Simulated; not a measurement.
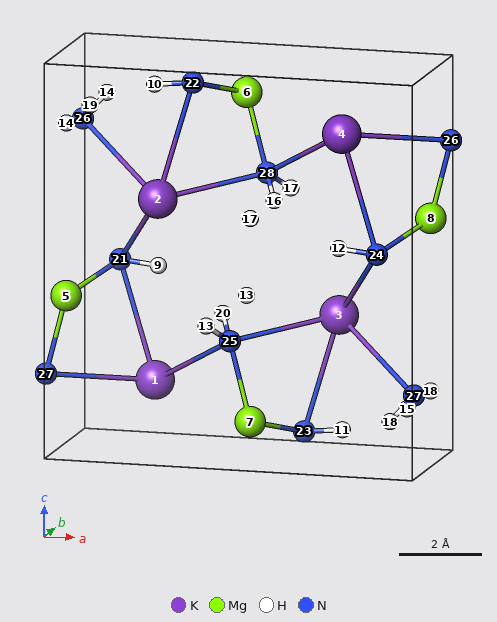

The input geometry (ball-and-stick view of the cell of the calculation, seen slightly off an axis; atoms are numbered from 1 in the order of the input). An atom can appear more than once, as a periodic image.

# Run report: KMgH3N2, field-gradient calculation (part 1 of 2)

KMgH3N2 (Pnma, 28 atoms in the cell), computed with DFT, PBE, plane waves, PAW, no spin polarisation.

The structure derives from an entry of the Crystallography Open Database. Figures and captions count atoms from 1; the log counts them from 0 in places.

## Input file
```yaml
crystal:
  lattice:
    - [9.3497, 0.0, 0.0]
    - [0.0, 3.6631, 0.0]
    - [0.0, 0.0, 9.8901]
  atoms:
    - { symbol: K, position: [0.2189, 0.75, 0.154] }
    - { symbol: K, position: [0.2811, 0.25, 0.654] }
    - { symbol: K, position: [0.7189, 0.75, 0.346] }
    - { symbol: K, position: [0.7811, 0.25, 0.846] }
    - { symbol: Mg, position: [0.0321, 0.25, 0.3956] }
    - { symbol: Mg, position: [0.4679, 0.75, 0.8956] }
    - { symbol: Mg, position: [0.5321, 0.25, 0.1044] }
    - { symbol: Mg, position: [0.9679, 0.75, 0.6044] }
    - { symbol: H, position: [0.2276, 0.75, 0.444] }
    - { symbol: H, position: [0.2724, 0.25, 0.944] }
    - { symbol: H, position: [0.7276, 0.75, 0.056] }
    - { symbol: H, position: [0.7724, 0.25, 0.556] }
    - { symbol: H, position: [0.4351, 0.043, 0.357] }
    - { symbol: H, position: [0.0649, 0.957, 0.857] }
    - { symbol: H, position: [0.9351, 0.457, 0.143] }
    - { symbol: H, position: [0.5649, 0.543, 0.643] }
    - { symbol: H, position: [0.5649, 0.957, 0.643] }
    - { symbol: H, position: [0.9351, 0.043, 0.143] }
    - { symbol: H, position: [0.0649, 0.543, 0.857] }
    - { symbol: H, position: [0.4351, 0.457, 0.357] }
    - { symbol: "N", position: [0.1238, 0.75, 0.454] }
    - { symbol: "N", position: [0.3762, 0.25, 0.954] }
    - { symbol: "N", position: [0.6238, 0.75, 0.046] }
    - { symbol: "N", position: [0.8762, 0.25, 0.546] }
    - { symbol: "N", position: [0.4772, 0.25, 0.3048] }
    - { symbol: "N", position: [0.0228, 0.75, 0.8048] }
    - { symbol: "N", position: [0.9772, 0.25, 0.1952] }
    - { symbol: "N", position: [0.5228, 0.75, 0.6952] }
kpoints:
  mp_grid: { grid: [3, 8, 3] }
scf:
  occupations: { method: gaussian, width: 0.1 }
  mixing: { algorithm: msr1, beta: 0.2, ndim: 2 }
  n_extra_bands: 2
hamiltonian:
  xc: pbe
  pseudopotentials: { kind: paw }
output:
  forces: true
  stress: true
  populations: true
  efg:
    quadrupole_moments_barn: { K: 0.0603, Mg: 0.1994, H: 0.00285783, "N": 0.02044 }
    contact_densities: true
```

Run on 2 threads of Intel Xeon @ 2.50GHz (Skylake/Cascade Lake), 189 GiB of memory available, shared host.

Launched with:
```bash
dft run input.yaml --threads 2 --pin off --max-ram 5120MiB --backend cpu --events-out ev --progress --plain --runs-dir out
```

## The program's output
```
scf.n_extra_bands = 2 over 64 filled bands (N_el = 128.0): the run solves 66 bands
Engine: dft, x86_64-unknown-linux-gnu
Pseudopotentials: kind: paw
Pseudopotential: K, paw, valence charge 9, recommended cutoff 420 eV (normal), K.paw
Pseudopotential: Mg, paw, valence charge 10, recommended cutoff 420 eV (normal), Mg.paw
Pseudopotential: H, paw, valence charge 1, recommended cutoff 420 eV (normal), H.paw
Pseudopotential: N, paw, valence charge 5, recommended cutoff 420 eV (normal), N.paw
Functional definition: PBE
  parameter kappa = 0.804
  parameter beta = 0.06672455060314922
  exchange = pbe_x(kappa = kappa, mu = beta*pi^2/3)
  correlation = pbe_c(beta = beta)
Crystal: 28 atoms, lattice volume = 338.725 Å³
Basis set: ecut = 420 eV, 6615 PW (Γ), exchange–correlation on 128×50×144 points (8 copies of the dense FFT grid, shifted against one another)
Bands: 66, of which v1, the nominal top of the filled ones, is band 64 counted from 1 (63 counted from 0)
Symmetry: 8 space group operations
Space group: Pnma (ITA 62), of the structure as read, at distance tolerance 7.0e-5 Å
k-points: 20 of 72
Non-local potential: K, projectors of the file, l = 0: 3, l = 1: 2, l = 2: 2
Non-local potential: Mg, projectors of the file, l = 0: 3, l = 1: 2, l = 2: 1
Non-local potential: H, projectors of the file, l = 0: 2, l = 1: 1
Non-local potential: N, projectors of the file, l = 0: 2, l = 1: 2, l = 2: 1
PAW form: soft (Blöchl's): semilocal exchange-correlation on the pseudo side does not see the compensation charge
PAW one-centre angular grid: K, 110 points (default); XC on 64 Gauss nodes
PAW one-centre angular grid: Mg, 110 points (default); XC on 64 Gauss nodes
PAW one-centre angular grid: H, 110 points (default); XC on 64 Gauss nodes
PAW one-centre angular grid: N, 110 points (default); XC on 64 Gauss nodes
Initial density: superposition of atomic densities (neutral atoms: chi_scale 0, normalization atom), corrected by the library's trained network
Initial wavefunctions: pseudopotential atomic-orbital guess
Functional: x = pbe(κ = 0.804, μ = 0.2195149727645171), c = pbe(β = 0.06672455060314922)
SCF iter   1: F=—  HF=-17121.866076 eV  |F-HF|=—  |Δ(HF+E_count)|=         —  Δρ=1.70e-3  dr2=7.78e-3  ethr=1.77e-3  ⟨swp⟩=7.0  Hψ=6356  notcnv=0
preconditioner: auto → Resta (q_TF=auto, 2.320 Å⁻¹)  ε∞=3.8  [insulator: Δε(μ)=1.862 eV  Ē_g=11.320 eV  σ=0.100 eV  W_gap=1.00  n_scr=78 (ndim 2)  ℏωp=18.9 eV  f_vac=0.056  D(μ)=0.00/eV (n_scr^D=0)  ε∞_Penn≈3.8]
SCF iter   2: F=—  HF=-17121.860858 eV  |F-HF|=—  |Δ(HF+E_count)|=   5.22e-3  Δρ=1.35e-3  dr2=5.64e-3  ethr=6.08e-6  ⟨swp⟩=2.8  Hψ=2932  notcnv=0
SCF iter   3: F=—  HF=-17121.860637 eV  |F-HF|=—  |Δ(HF+E_count)|=   2.22e-4  Δρ=5.46e-4  dr2=8.67e-4  ethr=4.40e-6  ⟨swp⟩=3.0  Hψ=2191  notcnv=0
SCF iter   4: F=—  HF=-17121.860529 eV  |F-HF|=—  |Δ(HF+E_count)|=   1.07e-4  Δρ=2.34e-4  dr2=1.72e-4  ethr=6.78e-7  ⟨swp⟩=2.1  Hψ=2522  notcnv=0
SCF iter   5: F=—  HF=-17121.860535 eV  |F-HF|=—  |Δ(HF+E_count)|=   6.21e-6  Δρ=1.06e-4  dr2=5.70e-5  ethr=1.35e-7  ⟨swp⟩=2.0  Hψ=2065  notcnv=0
SCF iter   6: F=—  HF=-17121.860690 eV  |F-HF|=—  |Δ(HF+E_count)|=   1.55e-4  Δρ=7.95e-5  dr2=2.49e-5  ethr=4.45e-8  ⟨swp⟩=2.0  Hψ=2119  notcnv=0
SCF iter   7: F=—  HF=-17121.860691 eV  |F-HF|=—  |Δ(HF+E_count)|=   5.12e-7  Δρ=4.45e-5  dr2=9.72e-6  ethr=1.94e-8  ⟨swp⟩=2.0  Hψ=2189  notcnv=0
SCF iter   8: F=—  HF=-17121.860690 eV  |F-HF|=—  |Δ(HF+E_count)|=   7.63e-7  Δρ=1.80e-5  dr2=2.16e-6  ethr=7.59e-9  ⟨swp⟩=2.0  Hψ=2120  notcnv=0
SCF iter   9: F=—  HF=-17121.860691 eV  |F-HF|=—  |Δ(HF+E_count)|=   6.36e-7  Δρ=9.54e-6  dr2=7.00e-7  ethr=1.69e-9  ⟨swp⟩=2.0  Hψ=2119  notcnv=0
SCF iter  10: F=—  HF=-17121.860691 eV  |F-HF|=—  |Δ(HF+E_count)|=   3.38e-7  Δρ=1.26e-5  dr2=5.78e-7  ethr=5.47e-10  ⟨swp⟩=2.0  Hψ=2121  notcnv=0
SCF iter  11: F=—  HF=-17121.860691 eV  |F-HF|=—  |Δ(HF+E_count)|=   8.10e-8  Δρ=4.86e-6  dr2=1.29e-7  ethr=4.52e-10  ⟨swp⟩=2.0  Hψ=2120  notcnv=0
SCF iter  12: F=-17121.860691 eV  HF=-17121.860691 eV  |F-HF|=5.26e-9  |Δ(HF+E_count)|=   9.51e-9  Δρ=1.88e-6  dr2=2.79e-8  ethr=7.81e-11  ⟨swp⟩=4.2  Hψ=4348  notcnv=0
SCF 1 converged in 12 iterations: F = -17121.860691 eV  dr2 = 2.79e-8
  greatest PAW one-centre occupation: 1.000 electrons in one spin orbital (limit 2), on the Mg atom at site 7 (counted from 0), in its partial waves of l = 0
```

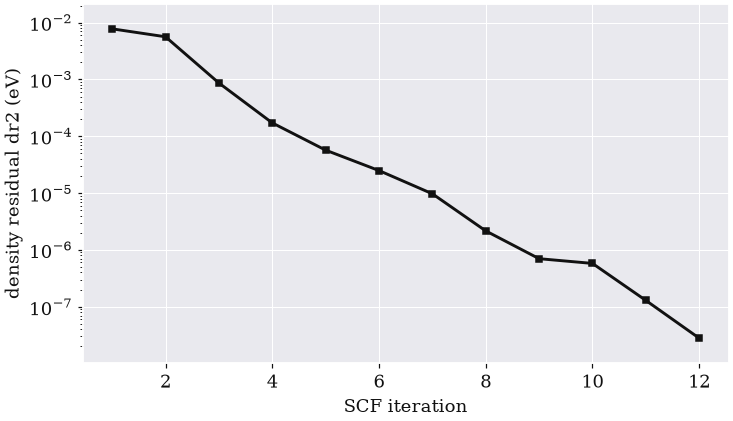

Convergence of the self-consistent field: density residual dr2 against the SCF iteration. The residual falls at every step.

```
SCF converged after 12 iterations
Free energy (F): -17121.860691 eV
Harris-Foulkes:  -17121.860691 eV  (|F-HF|=5.26e-9)
Internal energy: -17121.860691 eV  (E = F + TS)
E sigma→0 (E₀):  -17121.860691 eV
Fermi energy:    4.606403 eV
--- Per-component energies (eV) ---
  E_band       = -1993.964229
  E_kinetic    = 2559.807527
  E_local      = -12836.616084  (includes V_loc(G=0)·N_el)
  E_nonlocal   = 818.891935
  E_hartree    = 4710.402508
  E_xc         = -1255.800044
  E_vxc        = -1572.626421  (∫ρ·V_xc dr)
  E_paw        = -5321.032842  (= ΣΔE_a)
  E_vpaw       = -384.204097  (= ΣTr[D̂ρ^β])
  E_aug_tail   = -0.016715  (compensation charges beyond the density's cutoff)
  E_ewald      = -5797.496976
  E_smearing   = -0.000000  (= −TS)
  E_closure    = 0.000000  (closes the sum)
  Σ components = -17121.860691   (vs F -17121.860691, Δ=0.00e0)
--- Forces (eV/Å), atoms counted from 1 ---
  atom   1  K      0.02115522    -0.00000000     0.05227041
  atom   2  K     -0.02115522     0.00000000     0.05227041
  atom   3  K      0.02115522    -0.00000000    -0.05227041
  atom   4  K     -0.02115522    -0.00000000    -0.05227041
  atom   5  Mg     0.05379950     0.00000000     0.06721523
  atom   6  Mg    -0.05379950     0.00000000     0.06721523
  atom   7  Mg     0.05379950     0.00000000    -0.06721523
  atom   8  Mg    -0.05379950     0.00000000    -0.06721523
  atom   9  H      2.42044684    -0.00000000    -0.20727018
  atom  10  H     -2.42044684     0.00000000    -0.20727018
  atom  11  H      2.42044684     0.00000000     0.20727018
  atom  12  H     -2.42044684     0.00000000     0.20727018
  atom  13  H     -0.34734681    -1.18637343     0.41851761
  atom  14  H      0.34734681     1.18637343     0.41851761
  atom  15  H     -0.34734681     1.18637343    -0.41851761
  atom  16  H      0.34734681    -1.18637343    -0.41851761
  atom  17  H      0.34734681     1.18637343    -0.41851761
  atom  18  H     -0.34734681    -1.18637343    -0.41851761
  atom  19  H      0.34734681    -1.18637343     0.41851761
  atom  20  H     -0.34734681     1.18637343     0.41851761
  atom  21  N     -2.26885397     0.00000000     0.12095276
  atom  22  N      2.26885397     0.00000000     0.12095276
  atom  23  N     -2.26885397     0.00000000    -0.12095276
  atom  24  N      2.26885397     0.00000000    -0.12095276
  atom  25  N      0.65240288     0.00000000    -0.59849069
  atom  26  N     -0.65240288     0.00000000    -0.59849069
  atom  27  N      0.65240288     0.00000000     0.59849069
  atom  28  N     -0.65240288     0.00000000     0.59849069
  max |Σ_I F_I| component: 9.99e-16 eV/Å
--- Stress (GPa, compression-positive) ---
        5.928843       0.000000       0.000000
        0.000000       4.270954       0.000000
        0.000000       0.000000       2.814080
  P = ⅓ Tr σ = 4.3380 GPa (43.380 kbar)
```

Timing: the run behind this (28 atoms in its input) took 48 s of wall time on 2 threads of Intel Xeon at 2.5 GHz (Skylake/Cascade Lake). The machine was shared, so the time is rough. The program was a development build.
